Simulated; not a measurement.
# C2H6GaNSi: inputs that go wrong

3 inputs were typed for C2H6GaNSi. Each is run as it stands; the log then has to tell whether the result can be used.

Program: an electronic-structure code, Gaussian basis. Level of theory: the settings change from run to run. These are calculated values, not measurements.

## 1. The geometry

The structure was relaxed beforehand with PBE0-D4 in a triple-zeta def2 set.

SMILES `N=C=[CH][GaH][SiH3]`, 11 atoms, charge 0, spin multiplicity 1.

Atoms are counted from 1 here; the program's logs count them from 0.

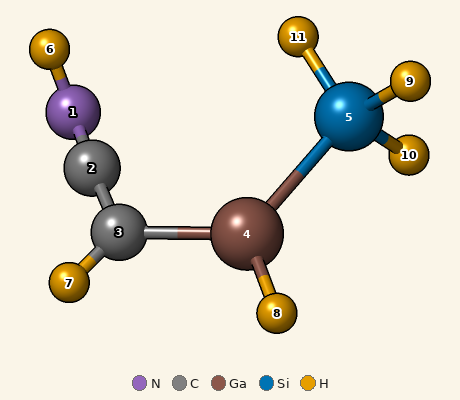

The structure; nitrogen purple, carbon grey, gallium brown, silicon blue, hydrogen amber; atoms are numbered from 1 in the order of the file.

Coordinates:

```xyz
11

N     0.25613    1.55663    2.09214
C     0.49922    0.40699    1.78927
C     0.61548   -0.84970    1.43990
Ga    0.07091   -1.36508   -0.34516
Si   -0.75620    0.32973   -1.84212
H     0.96689    2.26672    1.95515
H     1.00369   -1.55538    2.16603
H     0.19811   -2.88720   -0.70866
H    -0.20161    0.15018   -3.21328
H    -2.24047    0.24242   -1.94698
H    -0.41215    1.70467   -1.38630
```

## 2. Input 1

Contents of in.yaml:

```yaml
crystal:
  periodic: [false, false, false]
  atoms:
    - {symbol: N, position_ang: [0.563476, 3.424591, 4.602707]}
    - {symbol: C, position_ang: [1.098272, 0.895377, 3.936402]}
    - {symbol: C, position_ang: [1.354056, -1.869342, 3.167783]}
    - {symbol: Ga, position_ang: [0.156010, -3.003174, -0.759348]}
    - {symbol: Si, position_ang: [-1.663633, 0.725398, -4.052659]}
    - {symbol: H, position_ang: [2.127155, 4.986783, 4.301340]}
    - {symbol: H, position_ang: [2.208112, -3.421826, 4.765269]}
    - {symbol: H, position_ang: [0.435850, -6.351828, -1.559050]}
    - {symbol: H, position_ang: [-0.443538, 0.330397, -7.069215]}
    - {symbol: H, position_ang: [-4.929037, 0.533320, -4.283359]}
    - {symbol: H, position_ang: [-0.906725, 3.750283, -3.049849]}
basis:
  gaussian: {orbitals: def2-SVPD, point_charges: [{charge: -1.00, position_ang: [4.910, 0.298, -0.598]}]}
hamiltonian: {xc: {name: PBE0}}
accuracy: high
```

Command:

```bash
dft run in.yaml --threads 4 --pin off --events-out ev --progress --plain --max-ram 10444MiB
```

Standard output:

```text
Functional definition: PBE0
  name "PBE0"
  cite "Adamo & Barone, J. Chem. Phys. 110, 6158 (1999) doi:10.1063/1.478522"
  cite "Perdew, Burke & Ernzerhof, Phys. Rev. Lett. 77, 3865 (1996) doi:10.1103/PhysRevLett.77.3865"
  parent pbe
  parameter a = 0.25
  parameter kappa = 0.804
  parameter beta = 0.06672455060314922
  exchange = (1 - a)*pbe_x(kappa = kappa, mu = beta*pi^2/3) + a*exact_x
  correlation = pbe_c(beta = beta)
3367 factors; integrals over basis functions are off by at most 9.5e-9 eV
mean field evaluation 1: about -63782.7627 eV, gradient 1.1e2 eV
mean field evaluation 2: about -63209.6436 eV, gradient 2.6e2 eV
mean field evaluation 4: about -63502.6456 eV, gradient 1.9e2 eV
mean field evaluation 8: about -63841.2346 eV, gradient 9.7e0 eV
mean field evaluation 16: about -63843.7631 eV, gradient 4.1e-1 eV
mean field evaluation 32: about -63842.7428 eV, gradient 7.7e0 eV
mean field evaluation 64: about -63842.5324 eV, gradient 1.7e1 eV
mean field evaluation 96: about -63843.6585 eV, gradient 2.0e0 eV
mean field evaluation 128: about -63838.5585 eV, gradient 1.7e1 eV
mean field -63843.76441765 eV, -2346.2150674907 hartree, gradient 9.2e-8 eV, S^2 0.000000; 10 other end points of the search recorded, 0 dependent functions left out
reference -63843.76442477 eV, -2346.2150677524 hartree; 35, 35 occupied and 135, 135 virtual orbitals, 3367 factors
Total energy: -63843.76442477 eV, -2346.2150677524 hartree
```

It took 15 s on 4 threads of AMD EPYC 9R45, shared host; peak memory 0.88 GiB.

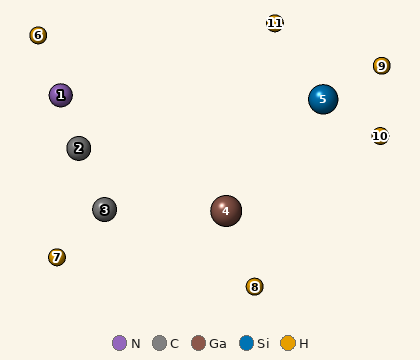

The geometry of this input.

What is wrong: The run converged, but a converged run isn't a right one. The geometry is stretched to more than twice its size. The shortest distance is 2.23 Å (N1–H6), against 1.01 Å in the relaxed molecule. Its energy is no property of the relaxed molecule. To mend it, use the relaxed coordinates, and remove the point charge.

## 3. Input 2

Contents of in.yaml:

```yaml
crystal:
  periodic: [false, false, false]
  atoms:
    - {symbol: N, position_ang: [0.061738, 1.637338, 2.052890]}
    - {symbol: C, position_ang: [0.498669, 0.501614, 1.659028]}
    - {symbol: C, position_ang: [0.654423, -0.811102, 1.381774]}
    - {symbol: Ga, position_ang: [0.142003, -1.243714, -0.308080]}
    - {symbol: Si, position_ang: [-0.809444, 0.358804, -1.844006]}
    - {symbol: H, position_ang: [1.137567, 2.423239, 2.043207]}
    - {symbol: H, position_ang: [1.101900, -1.481888, 2.219679]}
    - {symbol: H, position_ang: [0.276074, -2.923227, -0.875272]}
    - {symbol: H, position_ang: [-0.183678, 0.065283, -3.132302]}
    - {symbol: H, position_ang: [-2.281923, 0.429790, -2.078237]}
    - {symbol: H, position_ang: [-0.435729, 1.799655, -1.263347]}
basis:
  gaussian: {orbitals: cc-pVTZ-DK}
hamiltonian: {xc: {name: PBE0}, dispersion: d3bjatm}
relax: {f_tol: 0.0001, max_steps: 3}
```

Launched as before.

Standard output:

```text
Functional definition: PBE0
  name "PBE0"
  cite "Adamo & Barone, J. Chem. Phys. 110, 6158 (1999) doi:10.1063/1.478522"
  cite "Perdew, Burke & Ernzerhof, Phys. Rev. Lett. 77, 3865 (1996) doi:10.1103/PhysRevLett.77.3865"
  parent pbe
  parameter a = 0.25
  parameter kappa = 0.804
  parameter beta = 0.06672455060314922
  exchange = (1 - a)*pbe_x(kappa = kappa, mu = beta*pi^2/3) + a*exact_x
  correlation = pbe_c(beta = beta)
1585 factors; their error is unknown
mean field evaluation 1: about -64429.9915 eV, gradient 5.4e1 eV
mean field evaluation 2: about -64423.9547 eV, gradient 7.0e1 eV
mean field evaluation 4: about -64436.4272 eV, gradient 6.2e0 eV
mean field evaluation 8: about -64436.5082 eV, gradient 1.6e-1 eV
mean field evaluation 16: about -64436.7577 eV, gradient 2.9e-4 eV
mean field -64436.75771918 eV, -2368.0071693769 hartree, gradient 3.7e-5 eV, S^2 0.000000; 0 other end points of the search recorded, 0 dependent functions left out
the calculation of the forces begins
reference -64436.75775683 eV, -2368.0071707603 hartree; 35, 35 occupied and 216, 216 virtual orbitals, 1585 factors
relax step   1: F+E_penalty+E_count = -64436.98155063 eV  Δ(F+E_penalty+E_count) = +0.000e0 eV  max|allowed force component| = 5.775e0 eV/Å  Δτ_max = 0.0000 Å  (31 SCF iters, accepted)
these checks for a lower state are left out or cut short: starts, cluster_reference, orbital_swaps, neighbouring_geometries, increment
1585 factors; their error is unknown
mean field -64438.49131100 eV, -2368.0708777010 hartree, gradient 2.1e-5 eV, S^2 0.000000; 0 other end points of the search recorded, 0 dependent functions left out
the calculation of the forces begins
reference -64438.49134803 eV, -2368.0708790618 hartree; 35, 35 occupied and 216, 216 virtual orbitals, 1585 factors
relax step   2: F+E_penalty+E_count = -64438.71406959 eV  Δ(F+E_penalty+E_count) = -1.733e0 eV  max|allowed force component| = 3.304e0 eV/Å  Δτ_max = 0.1948 Å  (39 SCF iters, accepted)
these checks for a lower state are left out or cut short: starts, cluster_reference, orbital_swaps, neighbouring_geometries, increment
1585 factors; their error is unknown
mean field evaluation 32: about -64438.6588 eV, gradient 6.0e-5 eV
mean field -64438.65882199 eV, -2368.0770336164 hartree, gradient 1.2e-5 eV, S^2 0.000000; 0 other end points of the search recorded, 0 dependent functions left out
the calculation of the forces begins
reference -64438.65885922 eV, -2368.0770349847 hartree; 35, 35 occupied and 216, 216 virtual orbitals, 1585 factors
relax step   3: F+E_penalty+E_count = -64438.88043523 eV  Δ(F+E_penalty+E_count) = -1.664e-1 eV  max|allowed force component| = 1.865e0 eV/Å  Δτ_max = 0.1633 Å  (39 SCF iters, accepted)
Error: geometry relaxation did not converge after 3 steps: max|allowed force component| = 1.87e0 eV/Å (threshold 1.0e-4). Raise `relax.max_steps` over both its present limit and 3, loosen `relax.f_tol`, or start from a geometry closer to equilibrium. Where this run's directory can be resumed (`checkpoint.write`), a resume goes on for up to `relax.max_steps` more
```

Wall time 6.5 s (4 threads of AMD EPYC 9R45, shared host); peak memory 0.87 GiB.

Diagnosis: The run did not converge. The relaxation is allowed too few steps for its threshold. The start was also shaken off the relaxed geometry, so there is far to go. Fix: raise relax.max_steps.

## 4. Input 3

Contents of in.yaml:

```yaml
crystal:
  periodic: [false, false, false]
  atoms:
    - {symbol: N, position_ang: [0.484008, 2.941610, 3.953573]}
    - {symbol: C, position_ang: [0.943379, 0.769099, 3.381238]}
    - {symbol: C, position_ang: [1.163089, -1.605702, 2.721020]}
    - {symbol: Ga, position_ang: [0.134008, -2.579626, -0.652254]}
    - {symbol: Si, position_ang: [-1.429005, 0.623092, -3.481099]}
    - {symbol: H, position_ang: [1.827156, 4.283481, 3.694708]}
    - {symbol: H, position_ang: [1.896695, -2.939235, 4.093208]}
    - {symbol: H, position_ang: [0.374381, -5.456010, -1.339172]}
    - {symbol: H, position_ang: [-0.380984, 0.283800, -6.072221]}
    - {symbol: H, position_ang: [-4.233879, 0.458104, -3.679263]}
    - {symbol: H, position_ang: [-0.778846, 3.221368, -2.619719]}
basis:
  gaussian: {orbitals: x2c-TZVPPall}
hamiltonian: {xc: {name: PBE0-DH}}
accuracy: high
scf: {lower_state_search: light}
```

The command is unchanged.

Standard output:

```text
Functional definition: PBE0-DH
  name "PBE0-DH"
  cite "Brémond & Adamo, J. Chem. Phys. 135, 024106 (2011) doi:10.1063/1.3604569"
  cite "Perdew, Burke & Ernzerhof, Phys. Rev. Lett. 77, 3865 (1996) doi:10.1103/PhysRevLett.77.3865"
  parameter a = 1/2
  parameter c = 1/8
  exchange = (1 - a)*pbe_x + a*exact_x
  correlation = (1 - c)*pbe_c + c*(mp2_os + mp2_ss)
4041 factors; integrals over basis functions are off by at most 4.1e-7 eV
mean field evaluation 1: about -64357.8882 eV, gradient 8.4e1 eV
mean field evaluation 2: about -64357.9291 eV, gradient 8.4e1 eV
mean field evaluation 4: about -64296.7571 eV, gradient 1.4e2 eV
mean field evaluation 8: about -64386.5488 eV, gradient 7.7e0 eV
mean field evaluation 16: about -64388.5555 eV, gradient 4.7e-1 eV
mean field evaluation 32: about -64388.5677 eV, gradient 5.8e-1 eV
mean field evaluation 64: about -64387.6280 eV, gradient 7.5e0 eV
mean field evaluation 96: about -64356.5872 eV, gradient 5.4e1 eV
mean field evaluation 128: about -64385.7532 eV, gradient 6.7e0 eV
mean field -64388.59318692 eV, -2366.2371554634 hartree, gradient 4.1e-8 eV, S^2 0.000000; 8 other end points of the search recorded, 0 dependent functions left out; unrestricted orbitals would lower it
17 core orbitals not correlated: weight in the atoms' cores, before any rotation towards them, 1.000 or more for the frozen orbitals, at most 0.000 for the correlated occupied ones
reference -64388.59319041 eV, -2366.2371555917 hartree; 18, 18 occupied and 232, 232 virtual orbitals, 4041 factors
second order -42.91733304 eV of doubles, -0.00000000 eV of singles
Total energy: -64393.95785704 eV, -2366.4343034540 hartree
Relativity: scalar
```

Wall time 21 s (4 threads of AMD EPYC 9R45, shared host); peak memory 1.4 GiB.

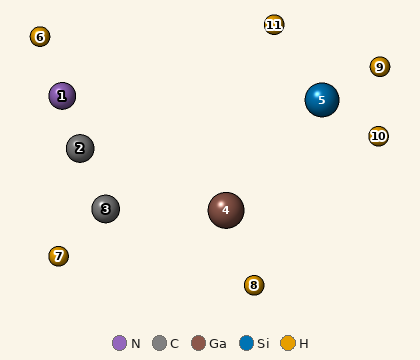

The geometry of this input.

**Diagnosis.** It ended without an error, which proves nothing about the input. The coordinates are in bohr but typed as ångström. The shortest distance is 1.92 Å (N1–H6), against 1.01 Å in the relaxed molecule. Its energy is no property of the relaxed molecule. Cure: take the coordinates from the file in ångström.

## 5. Summary

| input | level | ended | cause | time |
| --- | --- | --- | --- | --- |
| 1 | PBE0/def2-SVPD | converged | the geometry is stretched to more than twice its size | 15 s |
| 2 | PBE0/cc-pVTZ-DK | not converged | the relaxation is allowed too few steps for its threshold | 6.5 s |
| 3 | PBE0-DH/x2c-TZVPPall | converged | the coordinates are in bohr but typed as ångström | 21 s |

**Reading.** 2 converged, 1 not converged. The dangerous case is the input that converges on a wrong geometry, charge, spin, basis or grid: often only a look at the input shows it.
